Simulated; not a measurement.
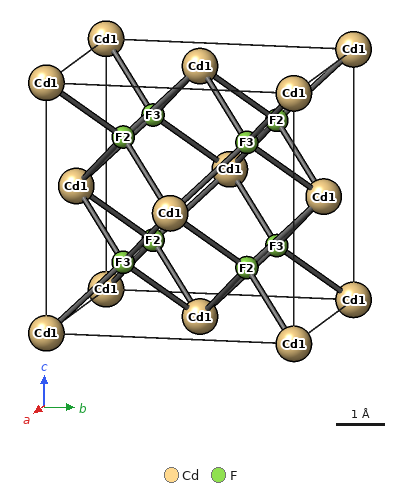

Fig. 1: The structure (ball-and-stick view of the cell 4 times as large as that of the calculation, set on its symmetry axes, seen slightly off an axis; atoms are numbered from 1 in the order of the input). An atom can appear more than once, as a periodic image.

**CdF2: single-point calculation**

System: CdF2 (Fm-3m, 3 atoms in the cell).
Method: DFT, PBE, plane waves, PAW, no spin polarisation.

The structure derives from an entry of the Crystallography Open Database. Figures and captions count atoms from 1; the log counts them from 0 in places.

**What the program printed**
```
Engine: dft, aarch64-unknown-linux-gnu
Pseudopotentials: kind: paw
Pseudopotential: Cd, paw, valence charge 20, recommended cutoff 420 eV (normal), Cd.paw
Pseudopotential: F, paw, valence charge 7, recommended cutoff 420 eV (normal), F.paw
Functional definition: PBE
  parameter kappa = 0.804
  parameter beta = 0.06672455060314922
  exchange = pbe_x(kappa = kappa, mu = beta*pi^2/3)
  correlation = pbe_c(beta = beta)
Crystal: 3 atoms, lattice volume = 39.104 Å³
Basis set: ecut = 420 eV, 749 PW (Γ), exchange–correlation on 54×54×54 points (8 copies of the dense FFT grid, shifted against one another)
Bands: 21, of which v1, the nominal top of the filled ones, is band 17 counted from 1 (16 counted from 0)
Symmetry: 48 space group operations
Space group: Fm-3m (ITA 225), of the structure as read, at distance tolerance 3.4e-5 Å
k-points: 29 of 512
Non-local potential: Cd, projectors of the file, l = 0: 3, l = 1: 2, l = 2: 2, l = 3: 1
Non-local potential: F, projectors of the file, l = 0: 2, l = 1: 2, l = 2: 1
PAW form: soft (Blöchl's): semilocal exchange-correlation on the pseudo side does not see the compensation charge
PAW one-centre angular grid: Cd, 590 points (default); XC on 64 Gauss nodes
PAW one-centre angular grid: F, 110 points (default); XC on 64 Gauss nodes
Initial density: superposition of atomic densities (neutral atoms: chi_scale 0, normalization atom), corrected by the library's trained network
Initial wavefunctions: pseudopotential atomic-orbital guess
Functional: x = pbe(κ = 0.804, μ = 0.2195149727645171), c = pbe(β = 0.06672455060314922)
SCF iter   1: F=—  HF=-9872.134988 eV  |F-HF|=—  |Δ(HF+E_count)|=         —  Δρ=5.01e-4  dr2=1.12e-5  ethr=1.77e-3  ⟨swp⟩=7.6  Hψ=2580  notcnv=0
preconditioner: auto → none  [insulator: Δε(μ)=3.101 eV  Ē_g=16.577 eV  σ=0.050 eV  W_gap=1.00  n_scr=14 (ndim 8)  ℏωp=30.3 eV  f_vac=0.125  D(μ)=0.00/eV (n_scr^D=0)  ε∞_Penn≈4.3]
iter 2 solved again at ethr=2.58e-9 eV; its pass at ethr=3.29e-8 eV (dr2=8.77e-7 eV) is discarded
SCF iter   2: F=—  HF=-9872.135513 eV  |F-HF|=—  |Δ(HF+E_count)|=   5.25e-4  Δρ=6.80e-5  dr2=8.75e-7  ethr=2.58e-9  ⟨swp⟩=2.0  Hψ=3231  notcnv=0  defer=1
SCF iter   3: F=—  HF=-9872.135514 eV  |F-HF|=—  |Δ(HF+E_count)|=   5.15e-7  Δρ=4.71e-5  dr2=5.20e-7  ethr=2.57e-9  ⟨swp⟩=4.0  Hψ=1739  notcnv=0
SCF iter   4: F=-9872.135513 eV  HF=-9872.135513 eV  |F-HF|=1.15e-8  |Δ(HF+E_count)|=   2.17e-7  Δρ=7.55e-6  dr2=1.37e-8  ethr=1.53e-9  ⟨swp⟩=2.9  Hψ=1158  notcnv=0
SCF 1 converged in 4 iterations: F = -9872.135513 eV  dr2 = 1.37e-8
  Residual-converged pass: ⟨swp⟩=5.6  Hψ=2529  notcnv=0  max |occ|·‖R‖ = 9.9e-9 eV (tolerance 1.0e-8 eV)  dr2=1.20e-8  dr2_onsite=1.20e-9  max |Δocc| = 0.0e0
  greatest PAW one-centre occupation: 1.000 electrons in one spin orbital (limit 2), on the Cd atom at site 0 (counted from 0), in its partial waves of l = 1
SCF converged after 4 iterations
Stability not checked: this state was not tested for a lower state beside it, because a direct minimisation reached the state, and no test of it is asked (direct_minimisation; see scf.lower_state_search)
Free energy (F): -9872.135513 eV
Harris-Foulkes:  -9872.135513 eV  (|F-HF|=1.15e-8)
Internal energy: -9872.135513 eV  (E = F + TS)
E sigma→0 (E₀):  -9872.135513 eV
Fermi energy:    7.994843 eV
--- Per-component energies (eV) ---
  E_band       = -480.595522
  E_kinetic    = 918.933327
  E_local      = -4235.401092  (includes V_loc(G=0)·N_el)
  E_nonlocal   = 184.210127
  E_hartree    = 1877.291530
  E_xc         = -335.366790
  E_vxc        = -424.898708  (∫ρ·V_xc dr)
  E_paw        = -4487.948736  (= ΣΔE_a)
  E_vpaw       = -678.035840  (= ΣTr[D̂ρ^β])
  E_aug_tail   = 0.004137  (compensation charges beyond the density's cutoff)
  E_ewald      = -3793.858016
  E_smearing   = -0.000000  (= −TS)
  E_closure    = -0.000000  (closes the sum)
  Σ components = -9872.135513   (vs F -9872.135513, Δ=0.00e0)
--- Forces (eV/Å), atoms counted from 1 ---
  atom   1  Cd     0.00000000    -0.00000000    -0.00000000
  atom   2  F      0.00000000    -0.00000000    -0.00000000
  atom   3  F     -0.00000000    -0.00000000     0.00000000
  max |Σ_I F_I| component: 1.27e-17 eV/Å
--- Stress (GPa, compression-positive) ---
        5.456336      -0.000000       0.000000
        0.000000       5.456336      -0.000000
       -0.000000       0.000000       5.456336
  P = ⅓ Tr σ = 5.4563 GPa (54.563 kbar)
--- Band table (eV; the first three rows and the last of 29) ---
  k-point 0: bands = ["-91.9416", "-53.0492", "-53.0492", "-53.0492", "-14.3541", "-13.2551", "0.8349", "0.8349", "0.8349", "2.0405", "2.0405", "5.4665", "5.4665", "5.4665", "5.9462", "5.9462", "5.9462", "9.5444", "19.1451", "19.1451", "19.1451"]
  k-point 1: bands = ["-91.9416", "-53.0496", "-53.0493", "-53.0493", "-14.3044", "-13.2990", "0.8936", "0.8936", "0.9998", "2.0226", "2.0226", "4.9953", "5.3625", "5.3625", "5.8386", "5.9569", "5.9569", "10.1215", "18.4342", "19.3755", "19.3755"]
  k-point 2: bands = ["-91.9416", "-53.0505", "-53.0494", "-53.0494", "-14.1696", "-13.4178", "1.0290", "1.0290", "1.4434", "2.0079", "2.0079", "4.2669", "5.0812", "5.0812", "5.3208", "5.9924", "5.9924", "11.4199", "17.2606", "19.9712", "19.9712"]
  k-point 28: bands = ["-91.9415", "-53.0509", "-53.0509", "-53.0502", "-13.7574", "-13.7574", "1.4175", "1.7756", "1.7945", "1.9424", "1.9424", "2.9652", "3.8594", "4.9179", "4.9179", "5.8408", "6.4438", "14.5380", "17.9507", "18.1440", "18.1440"]
```

**File rho_z.tsv**
```
# z_ang	rho[e/angstrom^3]
# format = dft-planar-average/11
# lattice	0.000000000	2.693999018	2.693999018
# lattice	2.693999018	0.000000000	2.693999018
# lattice	2.693999018	2.693999018	0.000000000
# sites	3
# site	48	0.000000000	0.000000000	0.000000000
# site	9	1.346999509	1.346999509	1.346999509
# site	9	4.040998527	4.040998527	4.040998527
0.000000	1.771196e0
0.141107	1.701310e0
0.282214	1.523285e0
0.423321	1.312458e0
0.564428	1.138910e0
0.705535	1.025520e0
0.846642	9.465135e-1
0.987749	8.577185e-1
1.128856	7.304185e-1
1.269963	5.691582e-1
1.411070	4.063241e-1
1.552177	2.778946e-1
1.693284	1.989985e-1
1.834391	1.637929e-1
1.975498	1.637929e-1
2.116606	1.989985e-1
2.257713	2.778946e-1
2.398820	4.063241e-1
2.539927	5.691582e-1
2.681034	7.304185e-1
2.822141	8.577185e-1
2.963248	9.465135e-1
3.104355	1.025520e0
3.245462	1.138910e0
3.386569	1.312458e0
3.527676	1.523285e0
3.668783	1.701310e0
```

**File v_z.tsv**
```
# z_ang	v_es[eV]	v_tot[eV]
# format = dft-planar-average/11
# xc	pbe
# density_cutoff_ev	1680
# datasets	Cd=:simpson_from_first_knot:soft	F=:simpson_from_first_knot:soft
# lattice	0.000000000	2.693999018	2.693999018
# lattice	2.693999018	0.000000000	2.693999018
# lattice	2.693999018	2.693999018	0.000000000
# sites	3
# site	48	0.000000000	0.000000000	0.000000000
# site	9	1.346999509	1.346999509	1.346999509
# site	9	4.040998527	4.040998527	4.040998527
0.000000	4.676904e0	-7.709934e0
0.141107	4.489273e0	-7.872797e0
0.282214	4.011414e0	-8.312885e0
0.423321	3.547069e0	-8.644837e0
0.564428	3.326025e0	-8.600736e0
0.705535	3.457646e0	-8.117000e0
0.846642	4.047217e0	-7.004143e0
0.987749	5.054763e0	-5.383726e0
1.128856	6.358725e0	-3.382220e0
1.269963	7.834419e0	-1.118158e0
1.411070	9.326299e0	9.693798e-1
1.552177	1.075520e1	2.894328e0
1.693284	1.201622e1	4.652755e0
1.834391	1.276293e1	5.620440e0
1.975498	1.276293e1	5.620440e0
2.116606	1.201622e1	4.652755e0
2.257713	1.075520e1	2.894328e0
2.398820	9.326299e0	9.693798e-1
2.539927	7.834419e0	-1.118158e0
2.681034	6.358725e0	-3.382220e0
2.822141	5.054763e0	-5.383726e0
2.963248	4.047217e0	-7.004143e0
3.104355	3.457646e0	-8.117000e0
3.245462	3.326025e0	-8.600736e0
3.386569	3.547069e0	-8.644837e0
3.527676	4.011414e0	-8.312885e0
3.668783	4.489273e0	-7.872797e0
```

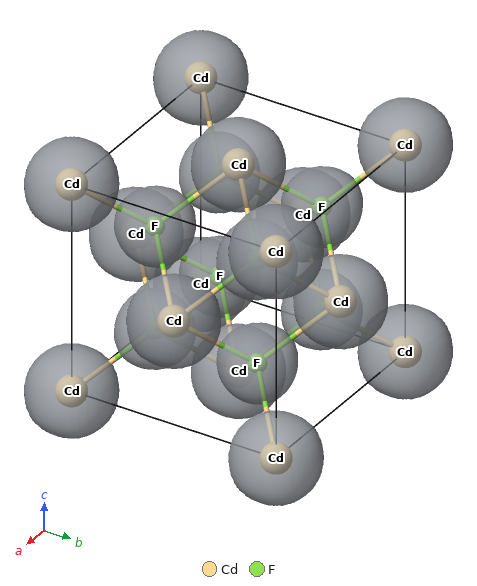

Fig. 2: Isosurface of the valence charge density (pseudo) at 0.4 e/Å³ (grey), seen at an oblique angle. Sticks mark near contacts. The outline is the cell set on symmetry axes. At this value the density breaks into separate islands; it holds about 90 % of the electrons treated as valence (semicore included). It is pinched off along the Cd–F (2.33 Å) contacts. On the grid the lowest density along these lines, outside the cores, is 0.3 e/Å³ (Cd–F, 2.33 Å). Core electrons are frozen (PAW), so the fields are smoothed inside the atomic spheres.

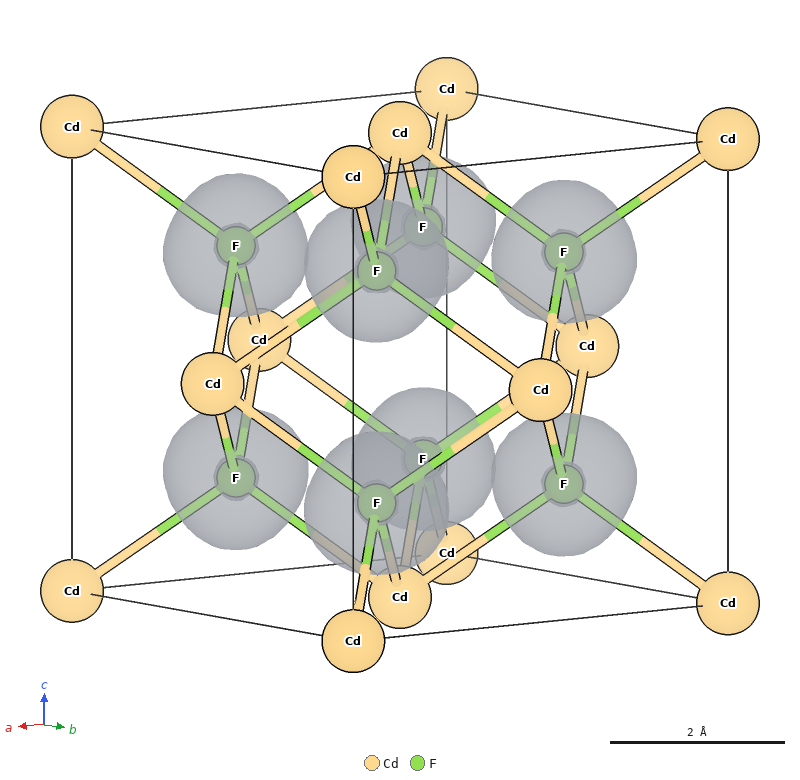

Fig. 3: Isosurface of the electron localisation function at 0.65 (grey), seen at an oblique angle. Core shells and regions of very low density are left out. Sticks mark near contacts. The outline is the cell set on symmetry axes. Values along the shortest contacts:

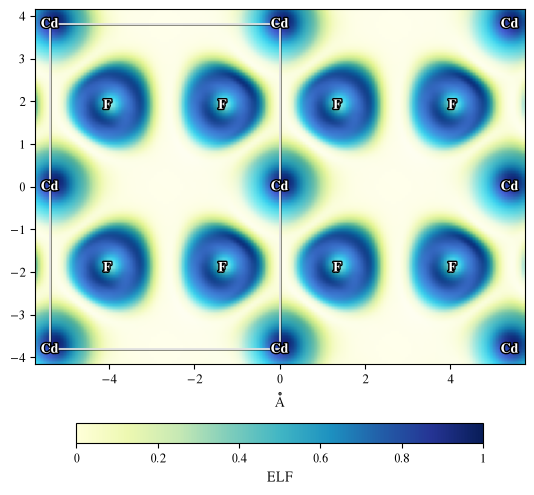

Fig. 4: ELF on the (011) plane of the conventional cell. Atoms in the plane: Cd and F. Cd–F (2.33 Å): the ELF is about 0.05 at the midpoint, which marks ionic bonding with no shared pair. The strong features right at Cd lie inside the PAW spheres (semicore, d or f shells) and say nothing about bonding.

This output came from the following input.

**Input**
```yaml
crystal:
  lattice:
    - [0.0, 2.6939990179, 2.6939990179]
    - [2.6939990179, 0.0, 2.6939990179]
    - [2.6939990179, 2.6939990179, 0.0]
  atoms:
    - { symbol: Cd, position: [0.0, 0.0, 0.0] }
    - { symbol: F, position: [0.25, 0.25, 0.25] }
    - { symbol: F, position: [0.75, 0.75, 0.75] }
basis:
  ecutwfc: 420
  ecutrho_ratio: 4
kpoints:
  mp_grid: { grid: [8, 8, 8] }
hamiltonian:
  xc: pbe
scf:
  occupations: { method: gaussian, width: 0.05 }
  algorithm: direct_min
output:
  forces: true
  stress: true
  write_density: true
  write_potential: true
  elf: true
  volumetric_format: npy
```

Launched with:
```bash
dft run input.yaml --threads 4 --pin off --max-ram 8192MiB --backend cpu --events-out ev --progress --plain --runs-dir out
```

**Key numbers**

- outcome: converged
- space group (tolerance 0.01 Å): Fm-3m (225)
- electrons treated: 34
- free energy: −9872.1355 eV
- Fermi energy: 7.995 eV
- gap on the k-point mesh: 3.10 eV
- pressure: 5.46 GPa
- largest force (length of the vector): under 0.001 eV/Å
- hardware: 4 threads of Arm Neoverse V1, 24 GiB of memory available, shared host
- wall time: 1.1 s (CPU time 3.6 s)
- peak memory: 0.33 GiB

**Remarks**

Settings chosen away from the usual ones: scf.algorithm = "direct_min", basis.ecutrho_ratio = 4. The cell is under a pressure of 5.5 GPa at this level, so it is not at its equilibrium volume.
